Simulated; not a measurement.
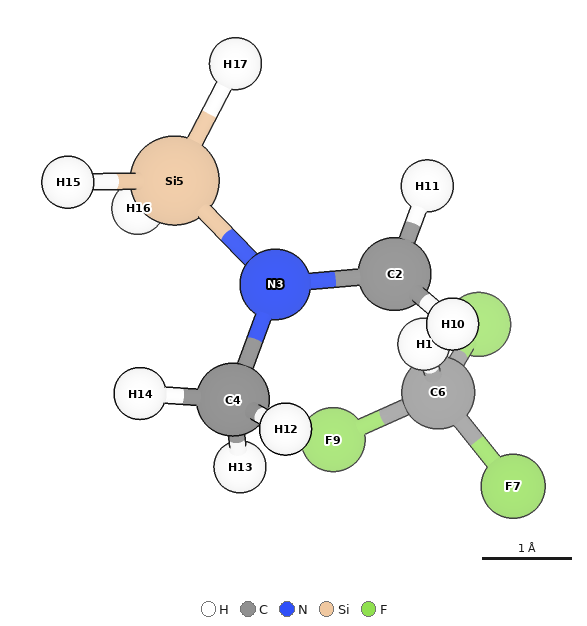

*The input geometry (ball-and-stick view, seen at a tilt; atoms are numbered from 1 in the order of the input).*

Geometry relaxation, with input and output: C3H9F3NSi (part 1 of 2)

- system: C3H9F3NSi, multiplicity 2
- method: UKS PBE0-D4/def2-TZVP

The geometry is a transition state displaced along its imaginary mode. The reaction was set up to form H1–C6 and to break H1–C2 (atoms counted from 1 in the order of the input); sticks are drawn by distance alone. Figures and captions count atoms from 1; the log counts them from 0 in places.

**The input**
```yaml
crystal:
  periodic: [false, false, false]
  atoms:
    - {symbol: H, position_ang: [0.943836, 0.689867, 0.981010]}
    - {symbol: C, position_ang: [1.136162, 0.068852, -0.507299]}
    - {symbol: N, position_ang: [-0.092351, -0.341485, -0.928008]}
    - {symbol: C, position_ang: [-1.025359, 0.698185, -1.326753]}
    - {symbol: Si, position_ang: [-0.676955, -1.959480, -0.587022]}
    - {symbol: C, position_ang: [0.751465, 1.090147, 1.997310]}
    - {symbol: F, position_ang: [1.059831, 2.390351, 2.187715]}
    - {symbol: F, position_ang: [1.375525, 0.425424, 2.998070]}
    - {symbol: F, position_ang: [-0.586314, 1.004438, 2.316762]}
    - {symbol: H, position_ang: [1.552970, 0.949624, -1.004324]}
    - {symbol: H, position_ang: [1.862575, -0.711697, -0.284790]}
    - {symbol: H, position_ang: [-0.543827, 1.376362, -2.036402]}
    - {symbol: H, position_ang: [-1.363956, 1.281559, -0.464023]}
    - {symbol: H, position_ang: [-1.898173, 0.258282, -1.810495]}
    - {symbol: H, position_ang: [-1.665917, -2.294881, -1.641000]}
    - {symbol: H, position_ang: [-1.332399, -2.072085, 0.739661]}
    - {symbol: H, position_ang: [0.502887, -2.853563, -0.630213]}
basis:
  gaussian: {orbitals: def2-TZVP}
magnetization: {spin_polarized: true, initial_magnetization: 1}
hamiltonian: {xc: pbe0, dispersion: d4}
relax: {f_tol: 0.005, max_steps: 200}
```

Run as:
```bash
dft run in.yaml --threads 4 --pin off --events-out ev --progress --plain --max-ram 66560MiB --backend cuda --devices 0, --max-vram 37GiB
```

**Output**
```
Functional definition: PBE0
  name "PBE0"
  cite "Adamo & Barone, J. Chem. Phys. 110, 6158 (1999) doi:10.1063/1.478522"
  cite "Perdew, Burke & Ernzerhof, Phys. Rev. Lett. 77, 3865 (1996) doi:10.1103/PhysRevLett.77.3865"
  parent pbe
  parameter a = 0.25
  parameter kappa = 0.804
  parameter beta = 0.06672455060314922
  exchange = (1 - a)*pbe_x(kappa = kappa, mu = beta*pi^2/3) + a*exact_x
  correlation = pbe_c(beta = beta)
1827 factors; their error is unknown
mean field evaluation 1: about -20755.2736 eV, gradient 4.5e1 eV
mean field evaluation 2: about -20747.8427 eV, gradient 6.2e1 eV
mean field evaluation 4: about -20763.2149 eV, gradient 3.5e0 eV
mean field evaluation 8: about -20763.2605 eV, gradient 1.1e-1 eV
mean field evaluation 16: about -20763.3177 eV, gradient 6.7e-4 eV
mean field -20763.31774725 eV, -763.0378533291 hartree, gradient 1.7e-5 eV, S^2 0.754135; 0 other end points of the search recorded, 0 dependent functions left out
the calculation of the forces begins
reference -20763.31778252 eV, -763.0378546255 hartree; 38, 37 occupied and 270, 271 virtual orbitals, 1827 factors
relax step   1: F+E_penalty+E_count = -20763.63292601 eV  Δ(F+E_penalty+E_count) = +0.000e0 eV  max|allowed force component| = 3.621e0 eV/Å  Δτ_max = 0.0000 Å  (35 SCF iters, accepted)
these checks for a lower state are left out or cut short: starts, cluster_reference, orbital_swaps, neighbouring_geometries, increment
1827 factors; their error is unknown
mean field -20763.64678968 eV, -763.0499454155 hartree, gradient 1.3e-5 eV, S^2 0.754267; 0 other end points of the search recorded, 0 dependent functions left out
[... from here on the field's lines of each further geometry are left out, up to the last ...]
relax step   2: F+E_penalty+E_count = -20763.95260636 eV  Δ(F+E_penalty+E_count) = -3.197e-1 eV  max|allowed force component| = 8.993e-1 eV/Å  Δτ_max = 0.1403 Å  (36 SCF iters, accepted)
relax step   3: F+E_penalty+E_count = -20764.10023021 eV  Δ(F+E_penalty+E_count) = -1.476e-1 eV  max|allowed force component| = 7.258e-1 eV/Å  Δτ_max = 0.1788 Å  (35 SCF iters, accepted)
relax step   4: F+E_penalty+E_count = -20764.12283698 eV  Δ(F+E_penalty+E_count) = -2.261e-2 eV  max|allowed force component| = 2.371e-1 eV/Å  Δτ_max = 0.1393 Å  (36 SCF iters, accepted)
relax step   5: F+E_penalty+E_count = -20764.12835050 eV  Δ(F+E_penalty+E_count) = -5.514e-3 eV  max|allowed force component| = 9.084e-2 eV/Å  Δτ_max = 0.0384 Å  (35 SCF iters, accepted)
relax step   6: F+E_penalty+E_count = -20764.13051665 eV  Δ(F+E_penalty+E_count) = -2.166e-3 eV  max|allowed force component| = 4.652e-2 eV/Å  Δτ_max = 0.0458 Å  (33 SCF iters, accepted)
relax step   7: F+E_penalty+E_count = -20764.13221717 eV  Δ(F+E_penalty+E_count) = -1.701e-3 eV  max|allowed force component| = 4.730e-1 eV/Å  Δτ_max = 0.1952 Å  (35 SCF iters, accepted)
relax step   8: F+E_penalty+E_count = -20764.13751148 eV  Δ(F+E_penalty+E_count) = -5.294e-3 eV  max|allowed force component| = 1.037e-1 eV/Å  Δτ_max = 0.0244 Å  (37 SCF iters, accepted)
relax step   9: F+E_penalty+E_count = -20764.13821841 eV  Δ(F+E_penalty+E_count) = -7.069e-4 eV  max|allowed force component| = 8.559e-2 eV/Å  Δτ_max = 0.0217 Å  (35 SCF iters, accepted)
relax step  10: F+E_penalty+E_count = -20764.14084206 eV  Δ(F+E_penalty+E_count) = -2.624e-3 eV  max|allowed force component| = 1.148e-1 eV/Å  Δτ_max = 0.1328 Å  (35 SCF iters, accepted)
relax step  11: F+E_penalty+E_count = -20764.14224695 eV  Δ(F+E_penalty+E_count) = -1.405e-3 eV  max|allowed force component| = 6.096e-2 eV/Å  Δτ_max = 0.0571 Å  (36 SCF iters, accepted)
relax step  12: F+E_penalty+E_count = -20764.14380483 eV  Δ(F+E_penalty+E_count) = -1.558e-3 eV  max|allowed force component| = 3.764e-2 eV/Å  Δτ_max = 0.0981 Å  (36 SCF iters, accepted)
relax step  13: F+E_penalty+E_count = -20764.14477352 eV  Δ(F+E_penalty+E_count) = -9.687e-4 eV  max|allowed force component| = 5.387e-2 eV/Å  Δτ_max = 0.1062 Å  (35 SCF iters, accepted)
relax step  14: F+E_penalty+E_count = -20764.14552122 eV  Δ(F+E_penalty+E_count) = -7.477e-4 eV  max|allowed force component| = 5.649e-2 eV/Å  Δτ_max = 0.0506 Å  (36 SCF iters, accepted)
relax step  15: F+E_penalty+E_count = -20764.14617887 eV  Δ(F+E_penalty+E_count) = -6.577e-4 eV  max|allowed force component| = 8.716e-2 eV/Å  Δτ_max = 0.0470 Å  (35 SCF iters, accepted)
relax step  16: F+E_penalty+E_count = -20764.14670390 eV  Δ(F+E_penalty+E_count) = -5.250e-4 eV  max|allowed force component| = 8.497e-2 eV/Å  Δτ_max = 0.0314 Å  (36 SCF iters, accepted)
relax step  17: F+E_penalty+E_count = -20764.14735312 eV  Δ(F+E_penalty+E_count) = -6.492e-4 eV  max|allowed force component| = 1.076e-1 eV/Å  Δτ_max = 0.0648 Å  (35 SCF iters, accepted)
relax step  18: F+E_penalty+E_count = -20764.14764936 eV  Δ(F+E_penalty+E_count) = -2.962e-4 eV  max|allowed force component| = 1.241e-1 eV/Å  Δτ_max = 0.0517 Å  (35 SCF iters, accepted)
relax step  19: F+E_penalty+E_count = -20764.14801332 eV  Δ(F+E_penalty+E_count) = -3.640e-4 eV  max|allowed force component| = 9.694e-2 eV/Å  Δτ_max = 0.0220 Å  (36 SCF iters, accepted)
relax step  20: F+E_penalty+E_count = -20764.14861885 eV  Δ(F+E_penalty+E_count) = -6.055e-4 eV  max|allowed force component| = 3.755e-2 eV/Å  Δτ_max = 0.0485 Å  (34 SCF iters, accepted)
relax step  21: F+E_penalty+E_count = -20764.14893513 eV  Δ(F+E_penalty+E_count) = -3.163e-4 eV  max|allowed force component| = 7.961e-2 eV/Å  Δτ_max = 0.0742 Å  (35 SCF iters, accepted)
relax step  22: F+E_penalty+E_count = -20764.14915237 eV  Δ(F+E_penalty+E_count) = -2.172e-4 eV  max|allowed force component| = 4.543e-2 eV/Å  Δτ_max = 0.0127 Å  (36 SCF iters, accepted)
relax step  23: F+E_penalty+E_count = -20764.14936898 eV  Δ(F+E_penalty+E_count) = -2.166e-4 eV  max|allowed force component| = 1.136e-2 eV/Å  Δτ_max = 0.0279 Å  (35 SCF iters, accepted)
relax step  24: F+E_penalty+E_count = -20764.14950980 eV  Δ(F+E_penalty+E_count) = -1.408e-4 eV  max|allowed force component| = 4.049e-2 eV/Å  Δτ_max = 0.0557 Å  (34 SCF iters, accepted)
relax step  25: F+E_penalty+E_count = -20764.14960107 eV  Δ(F+E_penalty+E_count) = -9.128e-5 eV  max|allowed force component| = 2.261e-2 eV/Å  Δτ_max = 0.0153 Å  (35 SCF iters, accepted)
relax step  26: F+E_penalty+E_count = -20764.14968334 eV  Δ(F+E_penalty+E_count) = -8.226e-5 eV  max|allowed force component| = 3.765e-3 eV/Å  Δτ_max = 0.0229 Å  (34 SCF iters, accepted)
relax step  27: F+E_penalty+E_count = -20764.14974018 eV  Δ(F+E_penalty+E_count) = -5.684e-5 eV  max|allowed force component| = 1.547e-2 eV/Å  Δτ_max = 0.0316 Å  (34 SCF iters, accepted)
relax step  28: F+E_penalty+E_count = -20764.14975910 eV  Δ(F+E_penalty+E_count) = -1.893e-5 eV  max|allowed force component| = 9.323e-3 eV/Å  Δτ_max = 0.0100 Å  (36 SCF iters, accepted)
relax step  29: F+E_penalty+E_count = -20764.14977935 eV  Δ(F+E_penalty+E_count) = -2.024e-5 eV  max|allowed force component| = 2.623e-3 eV/Å  Δτ_max = 0.0150 Å  (35 SCF iters, accepted)
relax step  30: F+E_penalty+E_count = -20764.14978127 eV  Δ(F+E_penalty+E_count) = -1.926e-6 eV  max|allowed force component| = 5.726e-3 eV/Å  Δτ_max = 0.0121 Å  (36 SCF iters, accepted)
the calculation of the forces begins
reference -20763.84773344 eV, -763.0573299626 hartree; 38, 37 occupied and 270, 271 virtual orbitals, 1827 factors
relax step  31: F+E_penalty+E_count = -20764.14978981 eV  Δ(F+E_penalty+E_count) = -8.541e-6 eV  max|allowed force component| = 3.487e-3 eV/Å  Δτ_max = 0.0029 Å  (28 SCF iters, accepted)
```

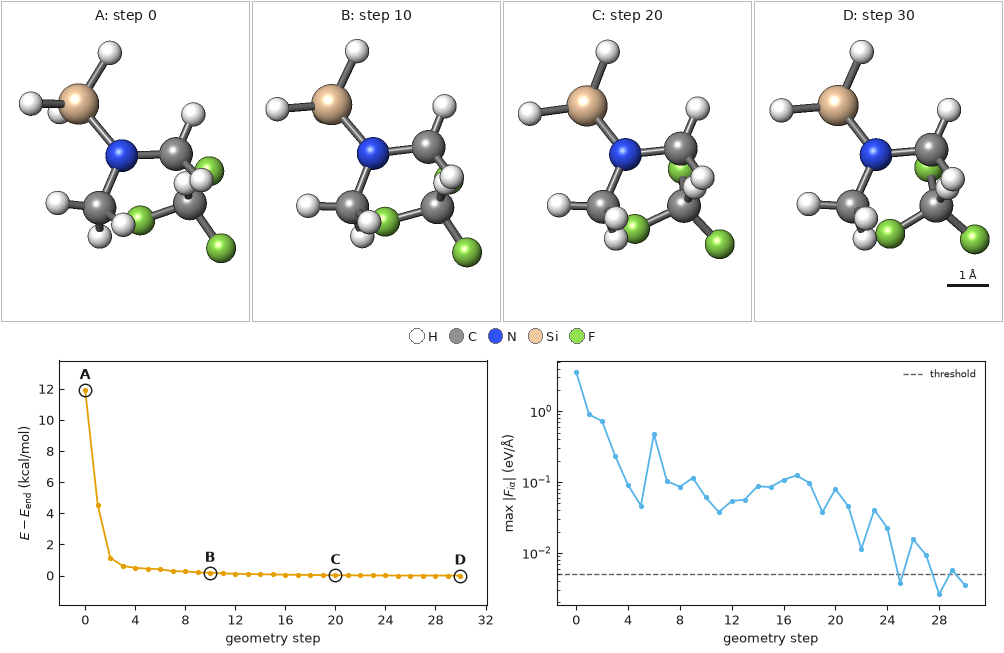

*Frames of the relaxation (ball-and-stick view, seen at a tilt) above the curves, on which the letters mark them (the first geometry is step 0 here and step 1 in the log).*

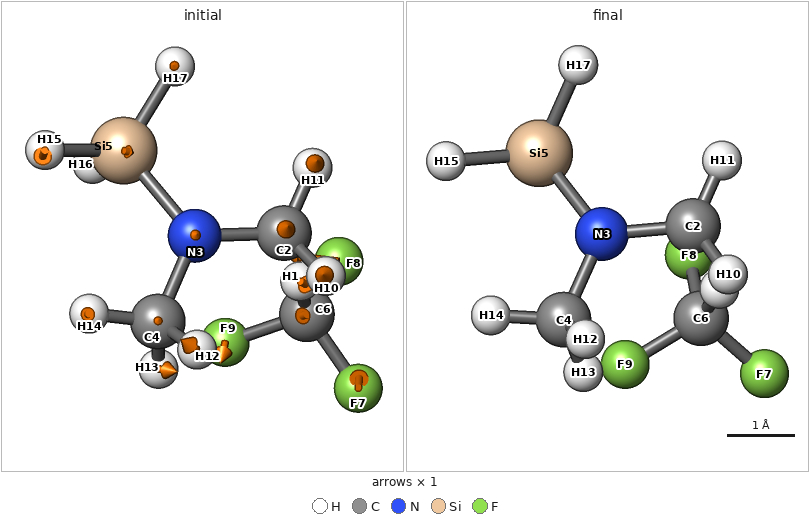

*Before (left) and after (right) the relaxation, at one scale (ball-and-stick view, seen at a tilt). The orange arrows give the displacements, at true length.*

F8 moves most after the best rigid fit: 0.86 Å. Largest moves by element: F 0.86 Å, H 0.67 Å, C 0.51 Å, Si 0.21 Å, N 0.15 Å. Among the contacts that change: C6–F9 1.378 → 1.337 Å, C6–F7 1.350 → 1.333 Å, C2–N3 1.362 → 1.376 Å, H1–C6 1.109 → 1.095 Å. Among the angles that change: H1–C6–F7 115.9° → 111.0°, H10–C2–H11 114.6° → 119.2°, H1–C6–F8 114.8° → 110.9°. After 30 geometry steps the energy has fallen by 11.9 kcal/mol. The largest force component goes from 3.6 to 0.0035 eV/Å. (Atoms are counted from 1 in the order of the input.)

```
1827 factors; their error is unknown
mean field -20763.84769756 eV, -763.0573286439 hartree, gradient 2.2e-5 eV, S^2 0.754441; 1 other end points of the search recorded, 0 dependent functions left out
the calculation of the forces begins
reference -20763.84773344 eV, -763.0573299626 hartree; 38, 37 occupied and 270, 271 virtual orbitals, 1827 factors
Total energy: -20764.14982570 eV, -763.0684316480 hartree
Atom 0 at     1.071978     0.844752     1.322460 Å, force     0.000036    -0.000380     0.000414 eV/Å
Atom 1 at     1.281823     0.023308    -0.996053 Å, force    -0.000320     0.000007    -0.000212 eV/Å
Atom 2 at    -0.041579    -0.349819    -1.059377 Å, force    -0.000906     0.000581    -0.000112 eV/Å
Atom 3 at    -0.994858     0.677752    -1.426049 Å, force     0.000725    -0.000280     0.000002 eV/Å
Atom 4 at    -0.569850    -1.879123    -0.417485 Å, force    -0.000432    -0.000956    -0.000178 eV/Å
Atom 5 at     0.559858     1.075382     2.262943 Å, force     0.003167     0.000139    -0.001688 eV/Å
Atom 6 at     1.098690     2.143332     2.851541 Å, force     0.000054     0.001314     0.000632 eV/Å
Atom 7 at     0.635031     0.048017     3.108739 Å, force     0.000388    -0.001769     0.000879 eV/Å
Atom 8 at    -0.732097     1.333692     2.035488 Å, force    -0.003487     0.000770    -0.000099 eV/Å
Atom 9 at     1.574258     0.937279    -1.498634 Å, force     0.000218     0.000067    -0.000172 eV/Å
Atom 10 at     2.019596    -0.753621    -0.841316 Å, force     0.000188    -0.000082     0.000230 eV/Å
Atom 11 at    -0.691238     1.152364    -2.364752 Å, force     0.000054     0.000000     0.000198 eV/Å
Atom 12 at    -1.075335     1.453409    -0.656553 Å, force    -0.000211     0.000102    -0.000026 eV/Å
Atom 13 at    -1.982994     0.239244    -1.571843 Å, force    -0.000043     0.000063    -0.000181 eV/Å
Atom 14 at    -1.855956    -2.212879    -1.078063 Å, force     0.000320     0.000510     0.000112 eV/Å
Atom 15 at    -0.778314    -1.852612     1.056560 Å, force     0.000165    -0.000102    -0.000216 eV/Å
Atom 16 at     0.480986    -2.880577    -0.727408 Å, force     0.000084     0.000016     0.000417 eV/Å
Dipole moment:    -0.055487    -0.057617    -0.458660 e Å
```

**Trajectory as extended XYZ (Å, eV, eV/Å), 13 of the 31 frames kept, from step=1 to step=31**
```
17
Properties=species:S:1:pos:R:3:forces:R:3 step=1 energy=-20763.63293
H     0.9438    0.6899    0.9810    0.2464   0.1612   0.1209
C     1.1362    0.0689   -0.5073    1.1158  -0.2512  -1.2352
N    -0.0924   -0.3415   -0.9280   -0.8292  -0.4277  -0.1283
C    -1.0254    0.6982   -1.3268    0.0690  -0.0762   0.0626
Si   -0.6770   -1.9595   -0.5870    0.0678   0.2307  -0.1152
C     0.7515    1.0901    1.9973   -1.4437   1.0943   3.6206
F     1.0598    2.3904    2.1877    0.1725  -0.4762  -0.7592
F     1.3755    0.4254    2.9981    0.0885  -0.0852  -0.9258
F    -0.5863    1.0044    2.3168    0.7771  -0.1649  -0.7832
H     1.5530    0.9496   -1.0043   -0.1151  -0.0250   0.1118
H     1.8626   -0.7117   -0.2848   -0.0977   0.0074   0.0156
H    -0.5438    1.3764   -2.0364    0.0125   0.0182  -0.0279
H    -1.3640    1.2816   -0.4640   -0.0381   0.0395  -0.0137
H    -1.8982    0.2583   -1.8105   -0.0070  -0.0102  -0.0075
H    -1.6659   -2.2949   -1.6410   -0.0094  -0.0058   0.0024
H    -1.3324   -2.0721    0.7397   -0.0284  -0.0020   0.0612
H     0.5029   -2.8536   -0.6302    0.0190  -0.0270   0.0008
```

Cost: the PBE0-D4/def2-TZVP run behind this (17 atoms in its input) took 2.2 min of wall time on one NVIDIA H100 GPU, with 4 threads of AMD EPYC 7R13. The host and GPU were shared, and the program was a development build.
